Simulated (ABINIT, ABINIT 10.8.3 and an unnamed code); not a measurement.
**InF3 (R-3c): one GW calculation in two programs**

Wanted: a cross-check of GW on InF3 (R-3c) between programs and kinds of potentials.

Method: LDA and many-body steps on it, plane waves, in ABINIT 10.8.3 and the unnamed code.

### Step 1. Starting point

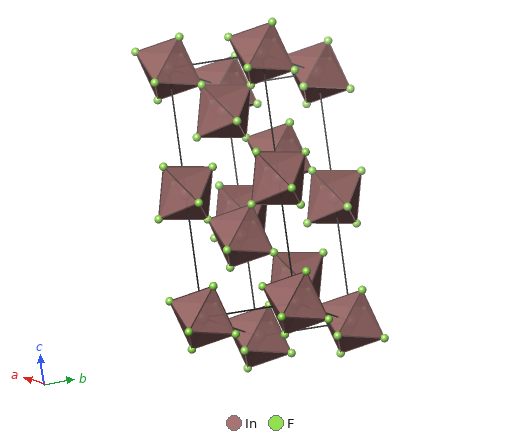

The cell as given, from a free direction (indium brown, fluorine green). This picture shows the conventional cell, with its axes. Some periodic images of atoms are drawn too.

The cell and positions are those that the Materials Project relaxed with its own functionals (PBE, PBE+U or r2SCAN), kept fixed.

### Step 2. Empty states on the mesh, 4×4×4 mesh, 267 bands

This step: ABINIT 10.8.3; DFT, LDA, plane waves, norm-conserving pseudopotentials.

The sums over transitions need many empty states on a uniform mesh; this step solves for them.

Contents of run.abi:

```
acell 3*1.0 Angstrom
rprim 
  2.602141182914 1.502346912402 4.907506134507
  -2.602141182914 1.502346912402 4.907506134507
  0.000000000000 -3.004693824873 4.907506134486
ntypat 2
znucl 49 9
natom 8
typat 1 1 2 2 2 2 2 2
xred 
  0.500000000000 0.500000000000 0.500000000000
  -0.000000000000 0.000000000000 0.000000000000
  0.395709220000 0.750000000000 0.104290780000
  0.750000000000 0.104290780000 0.395709220000
  0.895709220000 0.604290780000 0.250000000000
  0.250000000000 0.895709220000 0.604290780000
  0.604290780000 0.250000000000 0.895709220000
  0.104290780000 0.395709220000 0.750000000000
pp_dirpath "pseudos"
pseudos "In.upf, F.upf"
ecut 36
ngkpt 4 4 4
nshiftk 1
shiftk 0 0 0
kptopt 1
chksymbreak 0
iscf -2
irdden 1
istwfk *1
nband 267
nbdbuf 24
tolwfr 1e-09
nstep 60
prtvol 0
indata_prefix "in"
outdata_prefix "out"
tmpdata_prefix "tmp"
```

Started as:

```
$ OMP_NUM_THREADS=1 mpirun -n 8 abinit run.abi > log
```

Numbers of over 12 decimals in the logs are rounded to 6 here.

The program printed:

```text
.Version 10.8.3 of ABINIT. v10.8.2 released Aug 2026.

 Symmetries : space group R-3 c (#167); Bravais hR (rhombohedral)
[... echo of the input left out ...]
== DATASET  1 ==================================================================
-   mpi_nproc: 8, omp_nthreads: 1 (-1 if OMP is not activated)
-    --> not optimal distribution: autoparal keyword recommended in input file <--

--- !DatasetInfo
iteration_state: {dtset: 1, }
dimensions: {natom: 8, nkpt: 13, mband: 267, nsppol: 1, nspinor: 1, nspden: 1, mpw: 8026, }
cutoff_energies: {ecut:  36.0, pawecutdg:  -1.0, }
[...]
3.06793    3.09174    3.12515    3.12515    3.12979    3.13551    3.16029    3.16029
   3.16314    3.16750    3.19665    3.19921    3.19927    3.20207    3.20213    3.21999
   3.22057    3.22628    3.27380
 prteigrs : prtvol=0 or 1, do not print more k-points.

== END DATASET(S) ==============================================================
================================================================================

 -outvars: echo values of variables after computation  --------
            nband         267
             nkpt          13
          spgroup         167
 [... the other variables as echoed above ...]

 Calculation completed.
```

Wall time 3.6 min (8 MPI ranks of Arm Neoverse V1, shared host); peak memory 1.1 GiB; 29 min of CPU time.

Numbers from this step:

```yaml
gap: 4.010 eV
k_of_the_valence_top: 0.5, 0.5, 0
k_of_the_conduction_bottom: 0, 0, 0
least_direct_gap: 4.042 eV
k_points_computed: 13
lowest_point_of_the_top_converged_band_above_the_valence_top: 82.1049 eV
```

On this mesh the gap is 4.010 eV.

The density comes from a self-consistent run that is not shown.

### Step 3. Screening, 4×4×4 mesh, 124 bands, screening to 114.3 eV

The RPA dielectric matrix is built and inverted for each q.

This step: RPA screening on LDA, plane waves, norm-conserving pseudopotentials.

run.abi: that of step 2 with these lines changed.

```diff
@@ -26,10 +26,11 @@
 chksymbreak 0
-iscf -2
-irdden 1
 istwfk *1
-nband 267
-nbdbuf 24
-tolwfr 1e-09
-nstep 60
-prtvol 0
+occopt 1
+irdwfk 1
+optdriver 3
+nband 124
+ecuteps 4.2
+inclvkb 2
+awtr 1
+symchi 1
 indata_prefix "in"
```

The program printed:

```text
.Version 10.8.3 of ABINIT. v10.8.2 released Aug 2026.

 Symmetries : space group R-3 c (#167); Bravais hR (rhombohedral)
[... echo of the input left out ...]
== DATASET  1 ==================================================================
-   mpi_nproc: 8, omp_nthreads: 1 (-1 if OMP is not activated)

--- !DatasetInfo
iteration_state: {dtset: 1, }
dimensions: {natom: 8, nkpt: 13, mband: 124, nsppol: 1, nspinor: 1, nspden: 1, mpw: 8026, }
cutoff_energies: {ecut:  36.0, pawecutdg:  -1.0, }
electrons: {nelect:   8.40000000E+01, charge:   0.00000000E+00, occopt:   1.00000000E+00, tsmear:   1.00000000E-02, }

 SCREENING: Calculation of the susceptibility and dielectric matrices

 Based on a program developped by R.W. Godby, V. Olevano, G. Onida, and L. Reining.
 Incorporated in ABINIT by V. Olevano, G.-M. Rignanese, and M. Torrent.
.Using double precision arithmetic ; gwpc =  8

[... cell and pseudopotentials left out ...]
--------------------------------------------------------------------------------

 ==== K-mesh for the wavefunctions ====
 Number of points in the irreducible wedge :    13
[... list of points left out ...]
 Together with 12 symmetry operations and time-reversal symmetry
 yields    64 points in the full Brillouin Zone.

 ==== Q-mesh for the screening function ====
 Number of points in the irreducible wedge :    13
[... list of points left out ...]
 Together with 12 symmetry operations and time-reversal symmetry
 yields    64 points in the full Brillouin Zone.

 setmesh: FFT mesh size selected  =    40x   40x   40
          total number of points  =        64000

 vcoul_init : cutoff-mode = AUXILIARY_FUNCTION
 q-points for optical limit:   1
     1)      0.000010    0.000020    0.000030

- screening: taking advantage of time-reversal symmetry
- Maximum band index for partially occupied states nbvw = 42
- Remaining bands to be divided among processors   nbcw = 82
- Number of bands treated by each node ~10

 Number of electrons calculated from density =   84.0000; Expected =   84.0000
 average of density, n =  0.108136
 r_s =    1.3021
 omega_plasma =   31.7205 [eV]

 calculating chi0 at frequencies [eV] :
  1    0.000000E+00    0.000000E+00
  2    0.000000E+00    3.172052E+01

--------------------------------------------------------------------------------
  q-point number  1        q = ( 0.000000, 0.000000, 0.000000) [r.l.u.]
--------------------------------------------------------------------------------
[... chi0 elements left out ...]
 For q-point:  0.000010 0.000020 0.000030
  dielectric constant =   2.3880
  dielectric constant without local fields =   2.4898

  Average fulfillment of the sum rule on Im[epsilon] for q-point    1 :     33.10  [%]
[... wings left out ...]
  q-point number  2        q = ( 0.250000, 0.000000, 0.000000) [r.l.u.]
--------------------------------------------------------------------------------
[... chi0 elements left out ...]
  Average fulfillment of the sum rule on Im[epsilon] for q-point    2 :     42.76  [%]

 [... 11 further q-points ...]
```

Run time: 5.2 min. Hardware: 8 MPI ranks; peak memory 7 GiB; 41 min of CPU time.

Numbers from this step:

| Quantity | Value |
| --- | --- |
| ε∞ with local fields, on this mesh, along the program's q direction | 2.388 |
| the same without local fields | 2.490 |
| plasma frequency | 31.72 eV |
| plane waves in the screening matrix | 327 |

Local fields lower ε∞ by 4 %.

### Step 4. ABINIT, norm-conserving, Godby-Needs plasmon pole

The self-energy is evaluated for the states that the input lists, and the levels follow from it, in one-shot runs by the linearised quasiparticle equation.

This step: G0W0 on LDA, plane waves, norm-conserving pseudopotentials.

run.abi: that of step 3 with these lines changed.

```diff
@@ -29,8 +29,17 @@
 irdwfk 1
-optdriver 3
+optdriver 4
 nband 124
+gwcalctyp 0
+ecutsigx 36
+symsigma 1
+nkptgw 2
+kptgw 
+  0.5000000000 0.5000000000 0.0000000000
+  0.0000000000 0.0000000000 0.0000000000
+bdgw 
+  41 44
+  41 44
 ecuteps 4.2
-inclvkb 2
-awtr 1
-symchi 1
+irdscr 1
+ppmodel 1
 indata_prefix "in"
```

The program printed:

```text
.Version 10.8.3 of ABINIT. v10.8.2 released Aug 2026.

 Symmetries : space group R-3 c (#167); Bravais hR (rhombohedral)
[... echo of the input left out ...]
== DATASET  1 ==================================================================
-   mpi_nproc: 8, omp_nthreads: 1 (-1 if OMP is not activated)

--- !DatasetInfo
iteration_state: {dtset: 1, }
dimensions: {natom: 8, nkpt: 13, mband: 124, nsppol: 1, nspinor: 1, nspden: 1, mpw: 8026, }
cutoff_energies: {ecut:  36.0, pawecutdg:  -1.0, }
electrons: {nelect:   8.40000000E+01, charge:   0.00000000E+00, occopt:   1.00000000E+00, tsmear:   1.00000000E-02, }

 SIGMA: Calculation of the GW corrections

 Based on a program developped by R.W. Godby, V. Olevano, G. Onida, and L. Reining.
 Incorporated in ABINIT by V. Olevano, G.-M. Rignanese, and M. Torrent.
.Using double precision arithmetic ; gwpc =  8

[... cell and pseudopotentials left out ...]
--------------------------------------------------------------------------------

 ==== K-mesh for the wavefunctions ====
 Number of points in the irreducible wedge :    13
[... list of points left out ...]
 Together with 12 symmetry operations and time-reversal symmetry
 yields    64 points in the full Brillouin Zone.

 ==== Q-mesh for screening function ====
 Number of points in the irreducible wedge :    13
[... list of points left out ...]
 Together with 12 symmetry operations and time-reversal symmetry
 yields    64 points in the full Brillouin Zone.

 vcoul_init : cutoff-mode = AUXILIARY_FUNCTION
 q-points for optical limit:   1
     1)      0.000010    0.000020    0.000030
 setmesh: FFT mesh size selected  =    60x   60x   60
          total number of points  =       216000

 Number of electrons calculated from density =   84.0000; Expected =   84.0000
 average of density, n =  0.108136
 r_s =    1.3021
 omega_plasma =   31.7205 [eV]

 === KS Band Gaps ===
  >>>> For spin  1
   Minimum direct gap =   4.0423 [eV], located at k-point      :   0.0000  0.0000  0.0000
   Fundamental gap    =   4.0104 [eV], Top of valence bands at :   0.5000  0.5000  0.0000
                                       Bottom of conduction at :   0.0000  0.0000  0.0000
 SIGMA fundamental parameters:
 PLASMON POLE MODEL  1
 number of plane-waves for SigmaX                 7987
 number of plane-waves for SigmaC and W            327
 number of plane-waves for wavefunctions          7987
 number of bands                                   124
 number of independent spin polarizations            1
 number of spinorial components                      1
 number of k-points in IBZ                          13
 number of q-points in IBZ                          13
 number of symmetry operations                      12
 number of k-points in BZ                           64
 number of q-points in BZ                           64
 number of frequencies for dSigma/dE                 9
 frequency step for dSigma/dE [eV]                0.25
 number of omega for Sigma on real axis              0
 max omega for Sigma on real axis  [eV]           0.00
 zcut for avoiding poles [eV]                     0.10

 EPSILON^-1 parameters (SCR file):
 dimension of the eps^-1 matrix on file            327
 dimension of the eps^-1 matrix used               327
 number of plane-waves for wavefunctions          7987
 number of bands                                   124
 number of q-points in IBZ                          13
 number of frequencies                               2
 number of real frequencies                          1
 number of imag frequencies                          1

 matrix elements of self-energy operator (all in [eV])

 Perturbative Calculation

--- !SelfEnergy_ee
iteration_state: {dtset: 1, }
kpoint     : [   0.500,    0.500,    0.000, ]
spin       : 1
KS_gap     :    6.537
QP_gap     :   10.871
Delta_QP_KS:    4.335
data: !SigmaeeData |
     Band     E0 <VxcDFT>   SigX SigC(E0)      Z dSigC/dE  Sig(E)    E-E0       E
       41  -1.177 -23.605 -30.878   5.283   0.806  -0.241 -25.209  -1.604  -2.781
       42  -1.024 -22.915 -30.810   5.689   0.799  -0.252 -24.677  -1.762  -2.786
       43   5.512 -18.194 -12.844  -2.339   0.854  -0.170 -15.621   2.573   8.085
       44   7.061 -19.119 -13.049  -2.620   0.847  -0.181 -16.197   2.922   9.983

--- !SelfEnergy_ee
iteration_state: {dtset: 1, }
kpoint     : [   0.000,    0.000,    0.000, ]
spin       : 1
KS_gap     :    4.042
QP_gap     :    7.881
Delta_QP_KS:    3.839
data: !SigmaeeData |
     Band     E0 <VxcDFT>   SigX SigC(E0)      Z dSigC/dE  Sig(E)    E-E0       E
       41  -1.056 -22.752 -30.714   5.727   0.798  -0.253 -24.536  -1.784  -2.840
       42  -1.056 -22.752 -30.714   5.727   0.798  -0.253 -24.536  -1.784  -2.840
       43   2.986 -15.001 -10.317  -2.322   0.870  -0.149 -12.945   2.055   5.041
       44   8.395 -19.924 -13.242  -2.862   0.839  -0.192 -16.719   3.205  11.600

== END DATASET(S) ==============================================================
================================================================================

 -outvars: echo values of variables after computation  --------
           etotal      0.0000000000E+00
            nband         124
             nkpt          13
          spgroup         167
 [... the other variables as echoed above ...]

 Calculation completed.
```

Run time: 20 s. Hardware: 8 MPI ranks; peak memory 4.2 GiB; 2.6 min of CPU time.

Numbers from this step:

* G0W0 gap on the points computed: 7.822 eV
* starting gap on the mesh: 4.010 eV
* k of the valence top: 0.5, 0.5, 0
* k of the conduction bottom: 0, 0, 0
* Z at the valence top: 0.806
* Z at the conduction bottom: 0.87
* least direct G0W0 gap on the computed points: 7.881 eV

The gap on the mesh goes from 4.01 eV to 7.82 eV, a correction of +3.81 eV.

### Step 5. Screening, 4×4×4 mesh, 124 bands, screening to 114.3 eV

This step: RPA screening on LDA, plane waves, norm-conserving pseudopotentials.

run.abi: that of step 4 with these lines changed.

```diff
@@ -29,17 +29,14 @@
 irdwfk 1
-optdriver 4
+optdriver 3
 nband 124
-gwcalctyp 0
-ecutsigx 36
-symsigma 1
-nkptgw 2
-kptgw 
-  0.5000000000 0.5000000000 0.0000000000
-  0.0000000000 0.0000000000 0.0000000000
-bdgw 
-  41 44
-  41 44
 ecuteps 4.2
-irdscr 1
-ppmodel 1
+inclvkb 2
+awtr 1
+symchi 1
+gwcalctyp 2
+nfreqre 16
+freqremax 40 eV
+nfreqim 8
+spmeth 1
+nomegasf 120
 indata_prefix "in"
```

The program printed:

```text
.Version 10.8.3 of ABINIT. v10.8.2 released Aug 2026.

 Symmetries : space group R-3 c (#167); Bravais hR (rhombohedral)
[... echo of the input left out ...]
== DATASET  1 ==================================================================
-   mpi_nproc: 8, omp_nthreads: 1 (-1 if OMP is not activated)

--- !DatasetInfo
iteration_state: {dtset: 1, }
dimensions: {natom: 8, nkpt: 13, mband: 124, nsppol: 1, nspinor: 1, nspden: 1, mpw: 8026, }
cutoff_energies: {ecut:  36.0, pawecutdg:  -1.0, }
electrons: {nelect:   8.40000000E+01, charge:   0.00000000E+00, occopt:   1.00000000E+00, tsmear:   1.00000000E-02, }

 SCREENING: Calculation of the susceptibility and dielectric matrices

 Based on a program developped by R.W. Godby, V. Olevano, G. Onida, and L. Reining.
 Incorporated in ABINIT by V. Olevano, G.-M. Rignanese, and M. Torrent.
.Using double precision arithmetic ; gwpc =  8

[... cell and pseudopotentials left out ...]
--------------------------------------------------------------------------------

 ==== K-mesh for the wavefunctions ====
 Number of points in the irreducible wedge :    13
[... list of points left out ...]
 Together with 12 symmetry operations and time-reversal symmetry
 yields    64 points in the full Brillouin Zone.

 ==== Q-mesh for the screening function ====
 Number of points in the irreducible wedge :    13
[... list of points left out ...]
 Together with 12 symmetry operations and time-reversal symmetry
 yields    64 points in the full Brillouin Zone.

 setmesh: FFT mesh size selected  =    40x   40x   40
          total number of points  =        64000

 vcoul_init : cutoff-mode = AUXILIARY_FUNCTION
 q-points for optical limit:   1
     1)      0.000010    0.000020    0.000030

- screening: taking advantage of time-reversal symmetry
- Maximum band index for partially occupied states nbvw = 42
- Remaining bands to be divided among processors   nbcw = 82
- Number of bands treated by each node ~10

 Number of electrons calculated from density =   84.0000; Expected =   84.0000
 average of density, n =  0.108136
 r_s =    1.3021
 omega_plasma =   31.7205 [eV]

 calculating chi0 at frequencies [eV] :
  1    0.000000E+00    0.000000E+00
  2    2.666667E+00    0.000000E+00
  3    5.333333E+00    0.000000E+00
[...]
23    0.000000E+00    8.078665E+01
 24    0.000000E+00    1.137485E+02

--------------------------------------------------------------------------------
  q-point number  1        q = ( 0.000000, 0.000000, 0.000000) [r.l.u.]
--------------------------------------------------------------------------------
[... chi0 elements left out ...]
  [... further frequencies ...]

 No. of calculated frequencies >  15, stop printing
 For q-point:  0.000010 0.000020 0.000030
  dielectric constant =   2.3968
  dielectric constant without local fields =   2.4995

  Average fulfillment of the sum rule on Im[epsilon] for q-point    1 :     33.10  [%]
[... wings left out ...]
  q-point number  2        q = ( 0.250000, 0.000000, 0.000000) [r.l.u.]
--------------------------------------------------------------------------------
[... chi0 elements left out ...]
  [... further frequencies ...]

 No. of calculated frequencies >  15, stop printing
  Average fulfillment of the sum rule on Im[epsilon] for q-point    2 :     42.77  [%]

 [... 11 further q-points ...]
```

The job ended after 7.2 min (8 MPI ranks; peak memory 8.5 GiB).

Numbers from this step:

```
ε∞ with local fields, on this mesh, along the program's q direction : 2.397
the same without local fields                                       : 2.499
plasma frequency                                                    : 31.72 eV
plane waves in the screening matrix                                 : 327
```

[end of part 1 of 2]

[Paths, hosts, dates, memory and timing lines, banners, echoed tables and standing remarks are left out of the program output.]

[Logs are printed without paths, hosts, clocks, repeated set-up lines and the standing remarks that a program may print on its own settings, such as how far it seeks lower states.]

[Runs of the session that timed out or met a known fault of the program may be left out.]

[Hosts, paths, dates, database ids (printed as entryN), source tags and the programs' standing remarks are cut or masked in the printed files.]

[G0W0 gaps are taken among the corrected bands and points alone; a level outside them can change the order at an edge.]

[Where the unnamed code stands beside ABINIT at settings called matched, ABINIT's density can come from a denser mesh and the files from another edition; pairs whose starting gaps differed by over 0.03 eV were left out, so agreement reads better than it is.]
